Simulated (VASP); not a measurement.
# Electronic density of states of CrCuO₂ by spin

CrCuO₂ in the trigonal space group R3̄m; a = 3.016 Å and c = 16.953 Å. A PBEsol+U calculation with U = 5 eV on Cr d and 3 eV on Cu d in VASP (11 × 11 × 11 k-points). The cell was relaxed with PBEsol+U. Zero is the top of the valence band. The minority spin is drawn downwards.

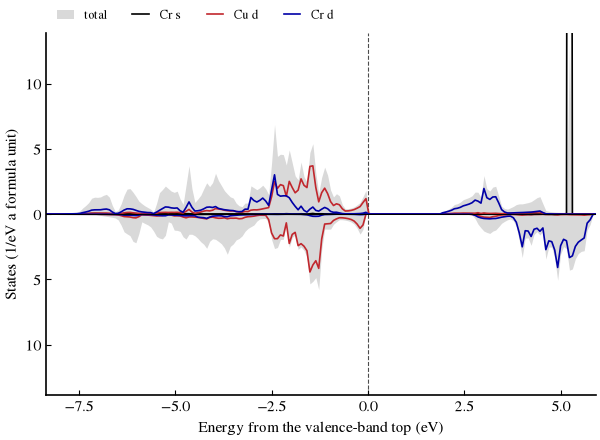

The majority spin holds 3.00 more electrons a formula unit than the minority spin, so the spin moment is 3.00 μB. There is a gap of 1.90 eV between the highest filled and the lowest empty state of either spin. How well PBEsol+U does for the gap depends on U; it often stays below the measured one. Of the few simple magnetic orders tried, parallel moments have the lowest energy. That alone doesn't make CrCuO₂ a ferromagnet, since spirals and orders with longer periods weren't among them. The curves by orbital count only what lies inside spheres round the atoms.

The run (VASP, SCF and DOS, PBEsol+U, spin-polarised, CrCuO2, 4 atoms, k-mesh 11×11×11, cutoff 520 eV) took 78 s on 8 MPI ranks of Intel Xeon Platinum 8488C (Sapphire Rapids), shared host.
